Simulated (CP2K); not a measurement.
**HCN (hydrogen cyanide): B3LYP/cc-pVTZ**

Aim: the vertical ionisation energy of HCN (hydrogen cyanide) at B3LYP/cc-pVTZ, from 2 runs. 

Program for the calculation: CP2K 2026.2.

3 further runs of the same task are left out: 3 that didn't finish.

**What was measured.**

From NIST CCCBDB, for the gas: vertical ionisation energy 13.61 eV; dipole moment 2.98 D.

The runs below are set against these values where they give the same quantity.

## Step 1: The molecule

HCN has 3 atoms, charge 0, and is taken as a singlet. SMILES: `C#N`. The shape is that of a PBE0-D4/def2-TZVP optimisation.

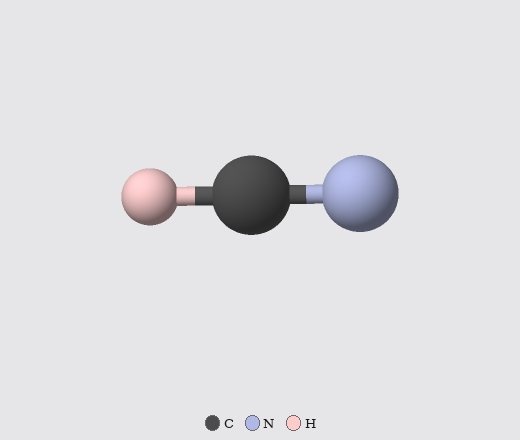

The structure, seen from a chosen angle (carbon dark grey, nitrogen light blue, hydrogen pink).

## Step 2: The energy at B3LYP/cc-pVTZ

The input, run.inp:

```
&GLOBAL
   PROJECT run
   RUN_TYPE ENERGY
   PRINT_LEVEL MEDIUM
&END GLOBAL

&FORCE_EVAL
   METHOD QUICKSTEP
   &DFT
      BASIS_SET_FILE_NAME ./cc_pvtz.basis
      POTENTIAL_FILE_NAME POTENTIAL
      &QS
         METHOD GAPW
         EPS_DEFAULT 1.0E-10
      &END QS
      &MGRID
         CUTOFF 280
         REL_CUTOFF 50
         NGRIDS 4
      &END MGRID
      &POISSON
         PERIODIC NONE
         POISSON_SOLVER MULTIPOLE
      &END POISSON
      &SCF
         SCF_GUESS ATOMIC
         EPS_SCF 1.0E-07
         MAX_SCF 80
         ADDED_MOS 10
         &DIAGONALIZATION
            ALGORITHM STANDARD
         &END DIAGONALIZATION
         &MIXING
            METHOD DIRECT_P_MIXING
            ALPHA 0.4
         &END MIXING
      &END SCF
      &XC
         &XC_FUNCTIONAL
            &HYB_GGA_XC_B3LYP
            &END HYB_GGA_XC_B3LYP
         &END XC_FUNCTIONAL
         &HF
            FRACTION 0.2
            &SCREENING
               EPS_SCHWARZ 1.0E-10
            &END SCREENING
            &MEMORY
               MAX_MEMORY 1050
            &END MEMORY
         &END HF
      &END XC
      ! extra output
      &PRINT
         &MOMENTS
            PERIODIC F
            REFERENCE COM
            MAX_MOMENT 1
         &END MOMENTS
         &MO ON
            ENERGIES T
            OCCUPATION_NUMBERS T
            NDIGITS 6
            &EACH
               QS_SCF 0
            &END EACH
            ADD_LAST NUMERIC
         &END MO
         &LOWDIN ON
         &END LOWDIN
         &HIRSHFELD OFF
         &END HIRSHFELD
      &END PRINT
   &END DFT
   ! atoms, cell and kinds
   &SUBSYS
      &CELL
         ABC 7.5 9.1 7.5
         PERIODIC NONE
      &END CELL
      &COORD
         UNIT bohr
         C     -0.0105825    -0.0461093    -0.0105825
         N      0.4762110     2.0049994     0.4822581
         H     -0.4656285    -1.9588901    -0.4714867
      &END COORD
      &TOPOLOGY
         &CENTER_COORDINATES
         &END CENTER_COORDINATES
      &END TOPOLOGY
      &KIND C
         BASIS_SET cc-pVTZ
         POTENTIAL ALL
         LEBEDEV_GRID 194
         RADIAL_GRID 100
      &END KIND
      &KIND N
         BASIS_SET cc-pVTZ
         POTENTIAL ALL
         LEBEDEV_GRID 194
         RADIAL_GRID 100
      &END KIND
      &KIND H
         BASIS_SET cc-pVTZ
         POTENTIAL ALL
         LEBEDEV_GRID 194
         RADIAL_GRID 100
      &END KIND
   &END SUBSYS
&END FORCE_EVAL
```

Started as:

```
$ OMP_NUM_THREADS=1 cp2k.psmp -i run.inp > run.out 2>&1
```

The program printed:

```text
CP2K| version string:                                       CP2K version 2026.2
[...]
 GLOBAL| Method name                                                        CP2K
[...]
 GLOBAL| Run type                                                         ENERGY
[...]
 DFT| Spin restricted Kohn-Sham (RKS) calculation                            RKS
 DFT| Multiplicity                                                             1
[...]
 DFT| Charge                                                                   0
[...]
 FUNCTIONAL| HYB_GGA_XC_B3LYP:
[...]
 QS| Method:                                                                GAPW
[...]
 QS| Density cutoff [a.u.]:                                                140.0
[...]
 QS| Relative density cutoff [a.u.]:                                        25.0
[...]
                             - Atoms:                                          3
[...]
                             - Spherical basis functions:                     74
[...]
 Number of electrons:                                                         14
[...]
     1 P_Mix/Diag. 0.40E+00    5.0     0.96893070       -93.6308022160 -9.36E+01
[...]
    15 DIIS/Diag.  0.15E-07    0.6     0.00000003       -93.4614413565  1.42E-14
  *** SCF run converged in    15 steps ***
[...]
  Overlap energy of the core charge distribution:               0.00003587410633
  Self energy of the core charge distribution:                -78.32279732110520
  Core Hamiltonian energy:                                    -14.33265231973591
  Hartree energy:                                              28.67833253590177
  Exchange-correlation energy:                                 -3.84496447984032
  Hartree-Fock Exchange energy:                                -2.40913076087801
[...]
                     Mulliken Population Analysis
 #  Atom  Element  Kind  Atomic population                           Net charge
       1     C        1          6.089483                             -0.089483
       2     N        2          7.062669                             -0.062669
       3     H        3          0.847848                              0.152152
 # Total charge                             14.000000                 -0.000000
[...]
  Dipole moment [Debye]
    X= -0.6788490E+00 Y= -0.2834944E+01 Z= -0.6874210E+00  Total=      2.9950445
 ENERGY| Total FORCE_EVAL ( QS ) energy [hartree]            -93.461441356530173
[...]
```

Run time: 14 s. Hardware: 1 thread of Arm Neoverse V2, shared host; peak memory 0.39 GiB.

## Step 3: The doublet cation, same level

The input, molecule.xyz:

```xyz
3

C     -0.005600    -0.024400    -0.005600
N      0.252000     1.061000     0.255200
H     -0.246400    -1.036600    -0.249500
```

The input, calc.inp:

```
&FORCE_EVAL
  METHOD Quickstep
  &DFT
    BASIS_SET_FILE_NAME ./cc_pvtz.basis
    POTENTIAL_FILE_NAME POTENTIAL
    CHARGE 1
    MULTIPLICITY 2
    LSD T
    &QS
      METHOD GAPW
      EPS_DEFAULT 1.0E-10
    &END QS
    &MGRID
      CUTOFF 280
      REL_CUTOFF 50
      NGRIDS 4
    &END MGRID
    &POISSON
      PERIODIC NONE
      POISSON_SOLVER MULTIPOLE
    &END POISSON
    &SCF
      SCF_GUESS ATOMIC
      EPS_SCF 1.0E-07
      MAX_SCF 40
      &OT
        MINIMIZER CG
        PRECONDITIONER FULL_SINGLE_INVERSE
      &END OT
      &OUTER_SCF
        EPS_SCF 1.0E-07
        MAX_SCF 10
      &END OUTER_SCF
    &END SCF
    &XC
      &XC_FUNCTIONAL
        &HYB_GGA_XC_B3LYP
        &END HYB_GGA_XC_B3LYP
      &END XC_FUNCTIONAL
      &HF
        FRACTION 0.2
        &SCREENING
          EPS_SCHWARZ 1.0E-10
        &END SCREENING
        &MEMORY
          MAX_MEMORY 1050
        &END MEMORY
      &END HF
    &END XC
    &PRINT
      &MOMENTS
        PERIODIC F
        REFERENCE COM
        MAX_MOMENT 1
      &END MOMENTS
      &MO_CUBES
        NLUMO 3
        NHOMO -1
        WRITE_CUBE F
      &END MO_CUBES
      &LOWDIN ON
      &END LOWDIN
      &HIRSHFELD OFF
      &END HIRSHFELD
      &MO_MOLDEN ON
        NDIGITS 8
        NLUMO 3
      &END MO_MOLDEN
    &END PRINT
  &END DFT
  &SUBSYS
    &CELL
      ABC 7.5 9.1 7.5
      PERIODIC NONE
    &END CELL
    &TOPOLOGY
      COORD_FILE_NAME molecule.xyz
      COORD_FILE_FORMAT XYZ
      &CENTER_COORDINATES
      &END CENTER_COORDINATES
    &END TOPOLOGY
    &KIND C
      BASIS_SET cc-pVTZ
      POTENTIAL ALL
      LEBEDEV_GRID 194
      RADIAL_GRID 100
    &END KIND
    &KIND N
      BASIS_SET cc-pVTZ
      POTENTIAL ALL
      LEBEDEV_GRID 194
      RADIAL_GRID 100
    &END KIND
    &KIND H
      BASIS_SET cc-pVTZ
      POTENTIAL ALL
      LEBEDEV_GRID 194
      RADIAL_GRID 100
    &END KIND
  &END SUBSYS
&END FORCE_EVAL

&GLOBAL
  PROJECT_NAME calc
  RUN_TYPE ENERGY
  PRINT_LEVEL MEDIUM
&END GLOBAL
```

Started as:

```
$ OMP_NUM_THREADS=1 cp2k.psmp -i calc.inp -o calc.out
```

The program printed:

```text
CP2K| version string:                                       CP2K version 2026.2
[...]
 GLOBAL| Method name                                                        CP2K
[...]
 GLOBAL| Run type                                                         ENERGY
[...]
 DFT| Spin unrestricted (spin-polarized) Kohn-Sham calculation               UKS
 DFT| Multiplicity                                                             2
[...]
 DFT| Charge                                                                   1
[...]
 FUNCTIONAL| HYB_GGA_XC_B3LYP:
[...]
 QS| Method:                                                                GAPW
[...]
 QS| Density cutoff [a.u.]:                                                140.0
[...]
 QS| Relative density cutoff [a.u.]:                                        25.0
[...]
                             - Atoms:                                          3
[...]
                             - Spherical basis functions:                     74
[...]
 Number of electrons:                                                          7
[...]
     1 OT CG       0.80E-01    5.5     0.40348770       -80.3745317616 -8.04E+01
[...]
    37 OT CG       0.45E+00    1.0     0.00000008       -92.9572212162 -4.77E-12
  *** SCF run converged in    37 steps ***
[...]
  Overlap energy of the core charge distribution:               0.00003587409607
  Self energy of the core charge distribution:                -78.32279732110520
  Core Hamiltonian energy:                                    -14.65441573227641
  Hartree energy:                                              29.28105504016171
  Exchange-correlation energy:                                 -3.59172951713121
  Hartree-Fock Exchange energy:                                -2.35836894752472
[...]
                     Mulliken Population Analysis
 #  Atom  Element  Kind  Atomic population (alpha,beta) Net charge  Spin moment
       1     C        1         3.005801     2.576421     0.417778     0.429380
       2     N        2         3.634981     3.057237     0.307782     0.577744
       3     H        3         0.359218     0.366342     0.274439    -0.007124
 # Total charge and spin        7.000000     6.000000     1.000000     1.000000
[...]
  Dipole moment [Debye]
    X= -0.8108715E+00 Y= -0.3297466E+01 Z= -0.7885666E+00  Total=      3.4860621
[...]
 HOMO - LUMO gap [eV] :    3.082661
 ENERGY| Total FORCE_EVAL ( QS ) energy [hartree]            -92.957221216153414
[...]
```

It took 12 min on 1 thread of Arm Neoverse V2, shared host; peak memory 0.45 GiB.

## Step 4: Summary of results

Level: B3LYP/cc-pVTZ.

| quantity | value |
| --- | --- |
| singlet HCN: total energy | -93.46144 Eh |
| singlet HCN: dipole moment | 3.00 D |
| singlet HCN: HOMO energy | -10.11 eV |
| singlet HCN: LUMO energy | 0.13 eV |
| singlet HCN: HOMO–LUMO gap | 10.23 eV |
| doublet cation: total energy | -92.95722 Eh |
| doublet cation: HOMO energy (highest over α and β) | -20.46 eV |
| doublet cation: LUMO energy (lowest over α and β) | -17.38 eV |
| doublet cation: ⟨S²⟩ | 0.752 |
| vertical ionisation energy (to the doublet cation) | 13.721 eV |

Removing an electron at fixed nuclei costs 13.72 eV (316 kcal/mol). The negative HOMO energy of the first species, 10.11 eV, lies 3.61 eV below that difference. The measured vertical value is 13.61 eV (NIST CCCBDB): this level is 0.11 eV (0.8 %) too high. At B3LYP/cc-pVTZ: The measured dipole moment is 2.98 D (NIST CCCBDB); the computed value is 0.02 D (0.5 %) too high.
